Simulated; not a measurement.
# Structure of MgRh₂O₄

MgRh₂O₄ in the cubic space group Fd3̄m, with a = 8.527 Å. Cell and atoms were relaxed with PBEsol.

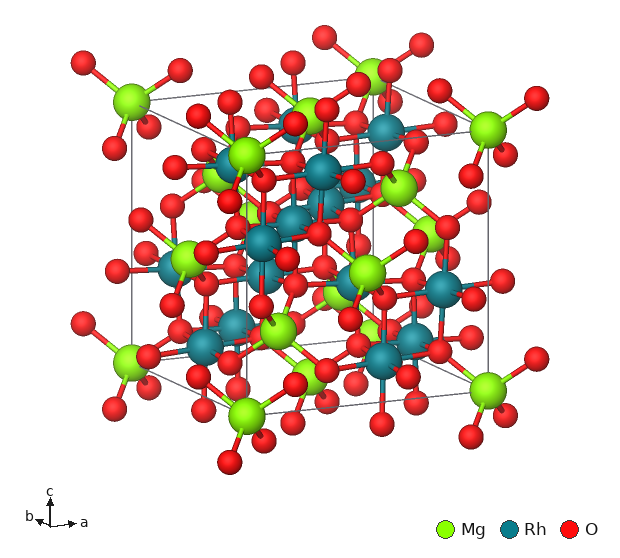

Thin lines mark the conventional cell. Atoms beyond the cell are drawn where they complete the neighbours of those inside.

**How many O atoms surround each Mg, and how are they arranged?** Four O, at the corners of a regular tetrahedron, 2.01 Å away.

**By how many O atoms is Rh surrounded, and in which shape?** Six O, at the corners of an octahedron, 2.04 Å away.

**And seen from O: to which atoms is it bound?** To one Mg and three Rh.

The run says nothing on whether this crystal structure is the stable one.

Run time: 17 s on 4 threads of Arm Neoverse V2, shared host (cell relaxation, PBEsol, MgRh2O4, 14 atoms, k-mesh 6×6×6, cutoff 420 eV).
